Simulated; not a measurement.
# Optical absorption of AgI by PBE, LDA and r²SCAN

AgI in the cubic space group F4̄3m, a = 6.473 Å. The same cell was run with PBE, LDA and r²SCAN on 8 × 8 × 8 k-points, for independent particles. The plot shows ε₂.

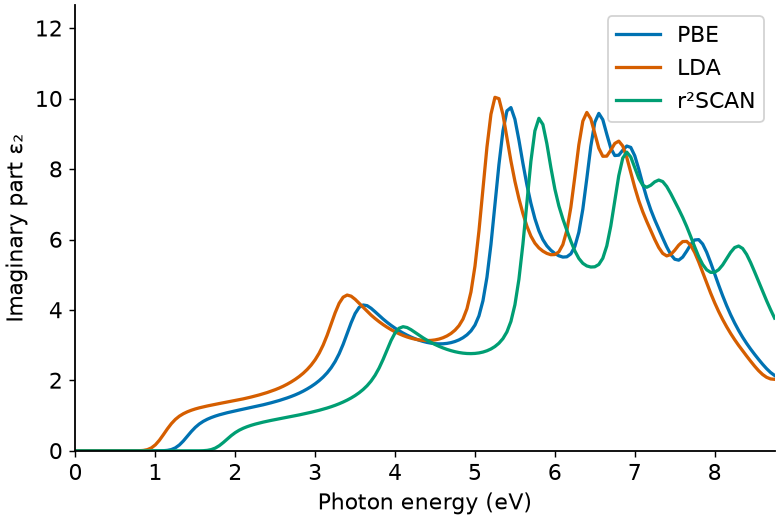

| functional | smallest vertical gap (eV) | ε∞ | one peak of ε₂ (eV) |
| --- | --- | --- | --- |
| PBE | 1.34 | 5.76 | 5.4 |
| LDA | 1.05 | 6.24 | 5.3 |
| r²SCAN | 1.82 | 5.05 | 5.8 |

r²SCAN opens the widest vertical gap, 1.82 eV, 0.77 eV more than LDA, and has the lowest ε∞. Moved up by 0.55 eV, the curve of LDA stays within 16 % of the tallest peak from that of r²SCAN. Small bumps can be left over from the k-mesh. The attraction between electron and hole is left out; it would move strength to lower energies. Local fields are left out. These functionals as a rule give too small a gap, while the missing spin–orbit coupling, sizeable for I, as a rule widens it.

Values given without a source come from calculations.

Wall times of the underlying runs (SCF and optical response, AgI, 2 atoms, k-mesh 6×6×6, dense mesh 8×8×8), all on 4 threads of Intel Xeon Platinum 8559C (Emerald Rapids), shared host:

| level | cutoff | wall time |
| --- | --- | --- |
| PBE | 420 eV | 8.6 s |
| LDA | 420 eV | 8.2 s |
| r2SCAN | 500 eV | 13 s |
